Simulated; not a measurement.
# Bands by layer and vacuum level of monolayer InSe, strain +4 %

How far below the vacuum do the levels of monolayer InSe, strain +4 % lie, and where along the normal do they sit? Spin–orbit coupling is left out of the bands unless a step names it.

Method: DFT, PBEsol, plane-wave PAW, scalar-relativistic; PAW set soft_1.

## 1. The starting structure

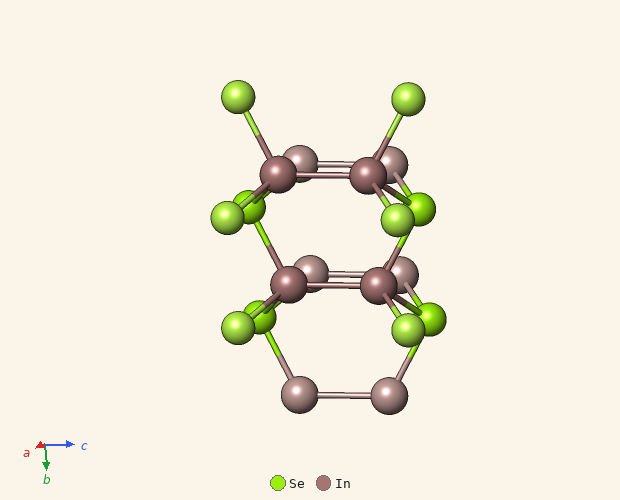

The starting structure, seen from the side, with the c axis across the page (selenium green, indium brown). 1×2×1 cells are drawn. Some periodic images of atoms are drawn too.

The cell holds 4 atoms: 2 Se and 2 In. Cell: a = 4.160 Å, b = 4.160 Å, c = 20.358 Å, α = 90.0°, β = 90.0°, γ = 120.0°. It derives from InSe. How the cell was made: sheets cut from a layered crystal; 1 sheet; biaxial strain (%): 4. Regions: L1, 1 atom (1 Se); L2, 1 atom (1 In); L3, 1 atom (1 In); rest, 1 atom (1 Se). Vacuum lies along c.

As a file:

```cif
data_structure
_symmetry_space_group_name_H-M 'P 1'
_symmetry_Int_Tables_number 1
_cell_length_a 4.1600
_cell_length_b 4.1600
_cell_length_c 20.3577
_cell_angle_alpha 90.000
_cell_angle_beta 90.000
_cell_angle_gamma 120.000
_cell_volume 305.10
loop_
_atom_site_label
_atom_site_type_symbol
_atom_site_fract_x
_atom_site_fract_y
_atom_site_fract_z
_atom_site_occupancy
Se1 Se 0.33333 0.66667 0.63159 1
In2 In 0.66667 0.33333 0.56936 1
In3 In 0.66667 0.33333 0.43081 1
Se4 Se 0.33333 0.66667 0.36841 1
```

## 2. Relaxation

Levels and vacuum steps follow bond lengths, so the atoms are relaxed first. A dispersion term is on.

File input.yaml:

```yaml
crystal:
  lattice:
    - [4.16, 0.0, 0.0]
    - [-2.08, 3.6026656796, 0.0]
    - [0.0, 0.0, 20.357712]
  atoms:
    - { symbol: Se, position: [0.333333333, 0.666666667, 0.631589247] }
    - { symbol: In, position: [0.666666667, 0.333333333, 0.569360054] }
    - { symbol: In, position: [0.666666667, 0.333333333, 0.43080578] }
    - { symbol: Se, position: [0.333333333, 0.666666667, 0.368410753] }
kpoints:
  mp_grid: { grid: [6, 6, 1] }
scf:
  occupations: { method: fermi_dirac, width: 0.02 }
  n_extra_bands: 8
hamiltonian:
  xc: pbesol
  pseudopotentials: { kind: paw, paw: { folder: soft_1 }, xc_functional: pbe }
  dispersion: d3bj
output:
  forces: true
  write_potential: true
  volumetric_format: []
relax:
  f_tol: 0.03
  max_steps: 45
```

The run is started by

```console
$ dft run input.yaml --threads 4 --pin off --max-ram 11264MiB --backend cpu --events-out ev --progress --plain --runs-dir out
```

Numbers of over 12 decimals in the logs are rounded to 6 here.

Output:

```text
scf.n_extra_bands = 8 over 29 filled bands (N_el = 58.0): the run solves 37 bands
Engine: dft, x86_64-unknown-linux-gnu
Pseudopotentials: kind: paw
Pseudopotential: Se, paw, valence charge 16, recommended cutoff 420 eV (normal), soft_1/Se.paw
Pseudopotential: In, paw, valence charge 13, recommended cutoff 420 eV (normal), soft_1/In.paw
Functional definition: PBEsol
  exchange = pbesol_x
  correlation = pbesol_c
Crystal: 4 atoms, lattice volume = 305.103 Å³
Basis set: ecut = 420 eV, 5895 PW (Γ), exchange–correlation on 60×60×288 points (8 copies of the dense FFT grid, shifted against one another)
Bands: 37, of which v1, the nominal top of the filled ones, is band 29 counted from 1 (28 counted from 0)
Symmetry: 6 space group operations
Space group: P3m1 (ITA 156), of the structure as read, at distance tolerance 6.7e-5 Å
k-points: 7 of 36 (time reversal used)
Non-local potential: Se, projectors of the file, l = 0: 2, l = 1: 2, l = 2: 3, l = 3: 1
Non-local potential: In, projectors of the file, l = 0: 2, l = 1: 2, l = 2: 2, l = 3: 1
PAW form: soft (Blöchl's): semilocal exchange-correlation on the pseudo side does not see the compensation charge
PAW frozen core: Se, regenerated for the run's functional, and the local potential with it (the file was generated under x = pbe(κ = 0.804, μ = 0.219515), c = pbe(β = 0.066725))
PAW frozen core: In, regenerated for the run's functional, and the local potential with it (the file was generated under x = pbe(κ = 0.804, μ = 0.219515), c = pbe(β = 0.066725))
PAW one-centre angular grid: Se, 590 points (default); XC on 64 Gauss nodes
PAW one-centre angular grid: In, 590 points (default); XC on 64 Gauss nodes
Initial density: superposition of atomic densities (neutral atoms: chi_scale 0, normalization atom)
Initial wavefunctions: pseudopotential atomic-orbital guess
Functional: x = pbesol(κ = 0.804, μ = 0.123457), c = pbesol(β = 0.046)
SCF iter   1: F=—  HF=-21902.372847 eV  |F-HF|=—  |Δ(HF+E_count)|=         —  Δρ=1.77e-2  dr2=1.92e0  ethr=3.10e-3  ⟨swp⟩=7.7  Hψ=1221  notcnv=0
preconditioner: auto → Resta (q_TF=auto, 2.069 Å⁻¹)  ε∞=1.9  [insulator: Δε(μ)=1.291 eV  Ē_g=13.946 eV  σ=0.020 eV  W_gap=1.00  n_scr=54 (ndim 8)  ℏωp=13.1 eV  f_vac=0.574  D(μ)=0.00/eV (n_scr^D=0)  ε∞_Penn≈1.9  vacuum switching on, ρ_ref=1.4e-2 e/Å³]
SCF iter   2: F=—  HF=-21901.943143 eV  |F-HF|=—  |Δ(HF+E_count)|=   4.30e-1  Δρ=8.90e-3  dr2=4.60e-1  ethr=3.10e-3  ⟨swp⟩=3.4  Hψ=463  notcnv=0  defer=21
SCF iter   3: F=—  HF=-21901.882681 eV  |F-HF|=—  |Δ(HF+E_count)|=   6.05e-2  Δρ=4.89e-3  dr2=9.89e-2  ethr=7.93e-4  ⟨swp⟩=3.3  Hψ=391  notcnv=0  defer=19
SCF iter   4: F=—  HF=-21901.873048 eV  |F-HF|=—  |Δ(HF+E_count)|=   9.63e-3  Δρ=1.84e-3  dr2=1.21e-2  ethr=1.71e-4  ⟨swp⟩=2.0  Hψ=343  notcnv=0  defer=19
SCF iter   5: F=—  HF=-21901.872090 eV  |F-HF|=—  |Δ(HF+E_count)|=   9.58e-4  Δρ=4.43e-4  dr2=2.40e-3  ethr=2.09e-5  ⟨swp⟩=2.1  Hψ=355  notcnv=0  defer=19
SCF iter   6: F=—  HF=-21901.872016 eV  |F-HF|=—  |Δ(HF+E_count)|=   7.41e-5  Δρ=2.12e-4  dr2=6.34e-4  ethr=4.14e-6  ⟨swp⟩=2.0  Hψ=300  notcnv=0  defer=19
SCF iter   7: F=—  HF=-21901.872005 eV  |F-HF|=—  |Δ(HF+E_count)|=   1.09e-5  Δρ=9.99e-5  dr2=6.66e-5  ethr=1.09e-6  ⟨swp⟩=1.3  Hψ=249  notcnv=0  defer=19
SCF iter   8: F=-21901.872025 eV  HF=-21901.872026 eV  |F-HF|=5.18e-7  |Δ(HF+E_count)|=   2.01e-5  Δρ=2.44e-5  dr2=2.87e-6  ethr=3.88e-8  ⟨swp⟩=11.0  Hψ=2248  notcnv=0
SCF 1 converged in 8 iterations: F = -21901.872025 eV  dr2 = 2.87e-6
  greatest PAW one-centre occupation: 1.000 electrons in one spin orbital (limit 2), on the Se atom at site 0 (counted from 0), in its partial waves of l = 2
relax step   1: F+E_penalty+E_count = -21901.87202503 eV  Δ(F+E_penalty+E_count) = +0.000e0 eV  max|allowed force component| = 5.021e-1 eV/Å  Δτ_max = 0.0000 Å  (8 SCF iters, dr2 threshold 2.25e-5 eV, accepted)
Initial density: handed on by an earlier stage of this run
Initial wavefunctions: those handed on with the density
iter 1 solved again at ethr=1.24e-4 eV; its pass at ethr=3.10e-3 eV (dr2=7.20e-2 eV) is discarded
SCF iter   1: F=—  HF=-21901.913604 eV  |F-HF|=—  |Δ(HF+E_count)|=         —  Δρ=4.10e-3  dr2=7.37e-2  ethr=1.24e-4  ⟨swp⟩=2.0  Hψ=1063  notcnv=0  defer=21
preconditioner: auto → Resta (q_TF=auto, 2.069 Å⁻¹)  ε∞=1.8  [insulator: Δε(μ)=0.809 eV  Ē_g=14.481 eV  σ=0.020 eV  W_gap=1.00  n_scr=54 (ndim 8)  ℏωp=13.1 eV  f_vac=0.602  D(μ)=0.00/eV (n_scr^D=0)  ε∞_Penn≈1.8  vacuum switching on, ρ_ref=1.5e-2 e/Å³]
SCF iter   2: F=—  HF=-21901.899486 eV  |F-HF|=—  |Δ(HF+E_count)|=   1.41e-2  Δρ=1.96e-3  dr2=1.24e-2  ethr=1.24e-4  ⟨swp⟩=3.6  Hψ=430  notcnv=0  defer=21
SCF iter   3: F=—  HF=-21901.897672 eV  |F-HF|=—  |Δ(HF+E_count)|=   1.81e-3  Δρ=1.01e-3  dr2=3.41e-3  ethr=2.13e-5  ⟨swp⟩=3.0  Hψ=366  notcnv=0  defer=21
SCF iter   4: F=—  HF=-21901.897512 eV  |F-HF|=—  |Δ(HF+E_count)|=   1.60e-4  Δρ=3.07e-4  dr2=8.45e-4  ethr=5.87e-6  ⟨swp⟩=2.0  Hψ=329  notcnv=0  defer=21
SCF iter   5: F=—  HF=-21901.897512 eV  |F-HF|=—  |Δ(HF+E_count)|=   2.11e-7  Δρ=1.98e-4  dr2=5.43e-4  ethr=1.46e-6  ⟨swp⟩=2.0  Hψ=304  notcnv=0  defer=21
SCF iter   6: F=—  HF=-21901.897465 eV  |F-HF|=—  |Δ(HF+E_count)|=   4.74e-5  Δρ=9.27e-5  dr2=6.62e-5  ethr=9.36e-7  ⟨swp⟩=1.4  Hψ=244  notcnv=0  defer=21
SCF iter   7: F=-21901.897458 eV  HF=-21901.897461 eV  |F-HF|=3.12e-6  |Δ(HF+E_count)|=   3.50e-6  Δρ=2.52e-5  dr2=5.03e-6  ethr=2.72e-8  ⟨swp⟩=9.9  Hψ=2089  notcnv=0
SCF 2 converged in 7 iterations: F = -21901.897458 eV  dr2 = 5.03e-6
  greatest PAW one-centre occupation: 1.000 electrons in one spin orbital (limit 2), on the Se atom at site 3 (counted from 0), in its partial waves of l = 2
relax step   2: F+E_penalty+E_count = -21901.89745793 eV  Δ(F+E_penalty+E_count) = -2.543e-2 eV  max|allowed force component| = 3.728e-1 eV/Å  Δτ_max = 0.1934 Å  (7 SCF iters, dr2 threshold 1.58e-5 eV, accepted)
SCF iter   1: F=—  HF=-21901.924328 eV  |F-HF|=—  |Δ(HF+E_count)|=         —  Δρ=1.39e-3  dr2=8.55e-3  ethr=1.27e-4  ⟨swp⟩=4.3  Hψ=663  notcnv=0  defer=20
preconditioner: auto → Resta (q_TF=auto, 2.069 Å⁻¹)  ε∞=1.8  [insulator: Δε(μ)=0.899 eV  Ē_g=14.373 eV  σ=0.020 eV  W_gap=1.00  n_scr=54 (ndim 8)  ℏωp=13.1 eV  f_vac=0.595  D(μ)=0.00/eV (n_scr^D=0)  ε∞_Penn≈1.8  vacuum switching on, ρ_ref=1.5e-2 e/Å³]
SCF iter   2: F=—  HF=-21901.922485 eV  |F-HF|=—  |Δ(HF+E_count)|=   1.84e-3  Δρ=6.78e-4  dr2=1.62e-3  ethr=1.47e-5  ⟨swp⟩=3.6  Hψ=469  notcnv=0  defer=20
SCF iter   3: F=—  HF=-21901.922221 eV  |F-HF|=—  |Δ(HF+E_count)|=   2.64e-4  Δρ=3.19e-4  dr2=4.21e-4  ethr=2.80e-6  ⟨swp⟩=2.6  Hψ=401  notcnv=0  defer=20
SCF iter   4: F=—  HF=-21901.922178 eV  |F-HF|=—  |Δ(HF+E_count)|=   4.24e-5  Δρ=1.00e-4  dr2=4.90e-5  ethr=7.25e-7  ⟨swp⟩=2.3  Hψ=317  notcnv=0  defer=20
SCF iter   5: F=—  HF=-21901.922193 eV  |F-HF|=—  |Δ(HF+E_count)|=   1.52e-5  Δρ=6.98e-5  dr2=1.07e-4  ethr=8.44e-8  ⟨swp⟩=2.0  Hψ=274  notcnv=0  defer=20
SCF iter   6: F=-21901.922178 eV  HF=-21901.922181 eV  |F-HF|=2.68e-6  |Δ(HF+E_count)|=   1.26e-5  Δρ=2.59e-5  dr2=3.96e-6  ethr=1.50e-8  ⟨swp⟩=10.0  Hψ=2016  notcnv=0
SCF 3 converged in 6 iterations: F = -21901.922178 eV  dr2 = 3.96e-6
relax step   3: F+E_penalty+E_count = -21901.92217815 eV  Δ(F+E_penalty+E_count) = -2.472e-2 eV  max|allowed force component| = 4.534e-2 eV/Å  Δτ_max = 0.0627 Å  (6 SCF iters, dr2 threshold 8.69e-6 eV, accepted)
SCF iter   1: F=—  HF=-21901.923302 eV  |F-HF|=—  |Δ(HF+E_count)|=         —  Δρ=4.27e-4  dr2=4.50e-4  ethr=1.27e-5  ⟨swp⟩=3.4  Hψ=580  notcnv=0  defer=20
preconditioner: auto → Resta (q_TF=auto, 2.069 Å⁻¹)  ε∞=1.8  [insulator: Δε(μ)=0.930 eV  Ē_g=14.366 eV  σ=0.020 eV  W_gap=1.00  n_scr=54 (ndim 8)  ℏωp=13.1 eV  f_vac=0.594  D(μ)=0.00/eV (n_scr^D=0)  ε∞_Penn≈1.8  vacuum switching on, ρ_ref=1.5e-2 e/Å³]
SCF iter   2: F=—  HF=-21901.923241 eV  |F-HF|=—  |Δ(HF+E_count)|=   6.16e-5  Δρ=1.90e-4  dr2=9.37e-5  ethr=7.77e-7  ⟨swp⟩=2.0  Hψ=442  notcnv=0  defer=20
SCF iter   3: F=—  HF=-21901.923169 eV  |F-HF|=—  |Δ(HF+E_count)|=   7.16e-5  Δρ=1.02e-4  dr2=4.48e-5  ethr=1.62e-7  ⟨swp⟩=2.0  Hψ=276  notcnv=0  defer=20
SCF iter   4: F=—  HF=-21901.923170 eV  |F-HF|=—  |Δ(HF+E_count)|=   9.55e-7  Δρ=3.91e-5  dr2=2.27e-5  ethr=7.73e-8  ⟨swp⟩=2.0  Hψ=271  notcnv=0  defer=20
SCF iter   5: F=—  HF=-21901.923168 eV  |F-HF|=—  |Δ(HF+E_count)|=   2.04e-6  Δρ=1.98e-5  dr2=2.16e-6  ethr=3.91e-8  ⟨swp⟩=1.6  Hψ=246  notcnv=0  defer=20
SCF iter   6: F=—  HF=-21901.923168 eV  |F-HF|=—  |Δ(HF+E_count)|=   4.41e-8  Δρ=7.50e-6  dr2=1.33e-7  ethr=3.72e-9  ⟨swp⟩=2.0  Hψ=258  notcnv=0  defer=20
SCF iter   7: F=-21901.923168 eV  HF=-21901.923168 eV  |F-HF|=4.02e-9  |Δ(HF+E_count)|=   3.27e-8  Δρ=1.21e-6  dr2=5.05e-9  ethr=1.72e-10  ⟨swp⟩=9.1  Hψ=1630  notcnv=0
SCF 4 converged in 7 iterations: F = -21901.923168 eV  dr2 = 5.05e-9
relax step   4: F+E_penalty+E_count = -21901.92316813 eV  Δ(F+E_penalty+E_count) = -9.900e-4 eV  max|allowed force component| = 9.199e-3 eV/Å  Δτ_max = 0.0162 Å  (7 SCF iters, accepted)
NSCF: frozen V_eff on 7 k-points
the band table was solved once a step of the walk had ended and its energy, with any forces and stress, was formed, with the checks that follow a solve (1415 applications of the Hamiltonian). They found nothing against the state; the energy, forces and stress were not computed again (output.eigenvalues in the input reference)
WARN: The output density's exchange-correlation potential varies sharply where the density is thin. Do not read a vacuum level from v_tot or v_xc, or from such a field of the output density. On a cell that repeats whose density bears no net charge and no dipole along the vacuum's axis use v_es (v_loc + v_h of the components); under efield.dipole_correction with no amplitude use v_es + v_field, which holds any externa [...]
SCF converged after 7 iterations
Free energy (F): -21901.923168 eV
Harris-Foulkes:  -21901.923168 eV  (|F-HF|=4.02e-9)
Internal energy: -21901.923168 eV  (E = F + TS)
E sigma→0 (E₀):  -21901.923168 eV
Fermi energy:    -0.582952 eV
--- Per-component energies (eV) ---
  E_band       = -1363.859003
  E_kinetic    = 656.431168
  E_local      = -35878.411185  (includes V_loc(G=0)·N_el)
  E_nonlocal   = -48.176275
  E_hartree    = 17598.594748
  E_xc         = -450.633285
  E_vxc        = -357.346612  (∫ρ·V_xc dr)
  E_paw        = -12448.830685  (= ΣΔE_a)
  E_vpaw       = -933.542795  (= ΣTr[D̂ρ^β])
  E_aug_tail   = -0.000483  (compensation charges beyond the density's cutoff)
  E_ewald      = 8667.380074
  E_disp       = -0.765955  (pairwise vdW)
  E_core_change = 2.488711  (= ΣΔE_core)
  E_smearing   = -0.000000  (= −TS)
  E_closure    = 0.000000  (closes the sum)
  Σ components = -21901.923168   (vs F -21901.923168, Δ=0.00e0)
--- Forces (eV/Å), atoms counted from 1 ---
  atom   1  Se     0.00000000    -0.00000000     0.00057193
  atom   2  In     0.00000000     0.00000000    -0.00920007
  atom   3  In     0.00000000     0.00000000     0.00753033
  atom   4  Se     0.00000000    -0.00000000     0.00109474
  max |Σ_I F_I| component: 3.08e-6 eV/Å
--- Band table (eV; the first three rows and the last of 7) ---
  k-point 0: bands = [... 25 lower, -2.0484, -1.9543, -1.9543, -1.1678, -0.1341, 1.0956, 3.3084, 3.3084, ... 4 higher]
  k-point 1: bands = [... 25 lower, -2.7467, -2.3382, -2.2068, -1.0676, 0.8764, 1.7742, 2.7370, 3.6027, ... 4 higher]
  k-point 2: bands = [... 25 lower, -2.8223, -2.8046, -2.6379, -1.5121, 1.1000, 1.1388, 3.3477, 3.4092, ... 4 higher]
  k-point 6: bands = [... 25 lower, -4.0630, -2.9477, -2.4287, -2.2750, 1.4957, 1.9148, 2.9193, 4.1267, ... 4 higher]
--- Relaxed structure (4 steps of the walk, 4 accepted, 0 SCFs on fresh bases) ---
  F+E_penalty+E_count = -21901.92316813 eV   max|allowed force component| = 9.199e-3 eV/Å
  atoms:
    - { symbol: Se, position: [0.333333, 0.666667, 0.626038] }
    - { symbol: In, position: [0.666667, 0.333333, 0.568045] }
    - { symbol: In, position: [0.666667, 0.333333, 0.432046] }
    - { symbol: Se, position: [0.333333, 0.666667, 0.374037] }
```

Run time: 28 s. Hardware: 4 threads of Intel Xeon at 2.50GHz (Skylake/Cascade Lake), shared host; peak memory 0.64 GiB; 52 s of CPU time.

Step by step:

```
step  energy less that of the first step (eV)  largest force component (eV/Å)
   1                                   0.0000                          0.5021
   2                                  -0.0254                          0.3728
   3                                  -0.0502                          0.0453
   4                                  -0.0511                          0.0092
```

The run keeps the 6 symmetry operations that it works with, so distortions that break them were not tested.

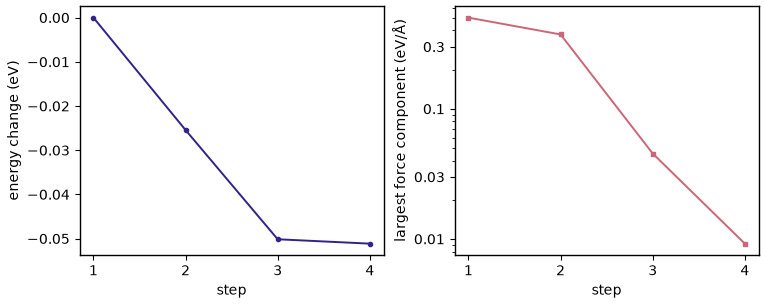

Energy and largest force along the relaxation.

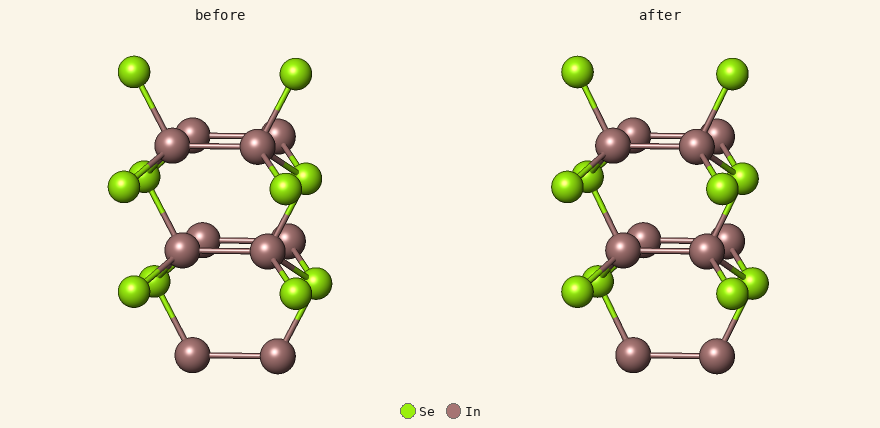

Before and after, at one scale.

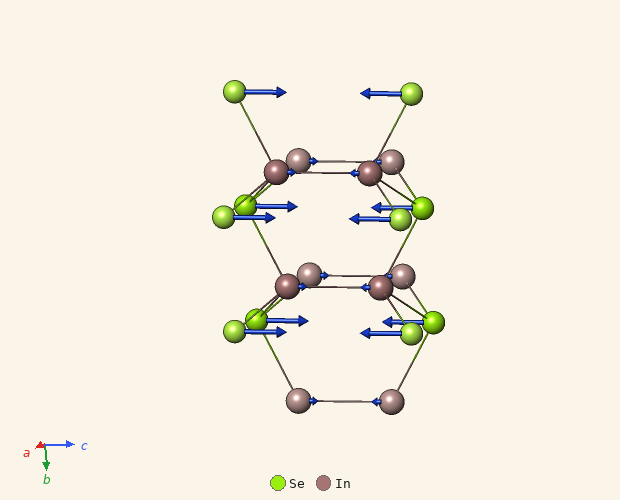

Displacements in the relaxation, exaggerated; the longest in the cell stands for 0.11 Å. 1×2×1 cells are drawn. Some periodic images of atoms are drawn too.

The atoms that moved most (Å):

| atom | dx | dy | dz | length |
| --- | --- | --- | --- | --- |
| Se4 | 0.000 | 0.000 | 0.115 | 0.115 |
| Se1 | 0.000 | 0.000 | -0.113 | 0.113 |
| In2 | 0.000 | 0.000 | -0.027 | 0.027 |
| In3 | 0.000 | 0.000 | 0.025 | 0.025 |

The relaxed structure:

```xyz
4
Lattice="4.1600 0.0000 0.0000 -2.0800 3.6027 0.0000 0.0000 0.0000 20.3577" Properties=species:S:1:pos:R:3
Se    0.0000    2.4018   12.7447
In    2.0800    1.2009   11.5641
In    2.0800    1.2009    8.7955
Se    0.0000    2.4018    7.6145
```

Numbers from this step:

```
free energy                                                         : -21901.9232 eV
Fermi energy                                                        : -0.5830 eV
symmetry operations                                                 : 6
gap on the k-mesh                                                   : 0.9335 eV
ionisation potential, upper face                                    : 5.791 eV
upper vacuum level less the lowest empty level (Kohn–Sham affinity) : 4.857 eV
ionisation potential, lower face                                    : 5.791 eV
```

The relaxation ends 13 meV an atom lower, with a largest force component of 0.0092 eV/Å.

[end of part 1 of 2]

[Logs are printed without paths, hosts, clocks, repeated set-up lines and the standing remarks that a program may print on its own settings, such as how far it seeks lower states.]

[Hosts, paths, dates, database ids (printed as entryN), source tags and the programs' standing remarks are cut or masked in the printed files.]

[Maps of the electrostatic potential energy from the program leave out the sawtooth potential of an applied field or a dipole correction, so their vacuum need not be flat; work functions include it.]
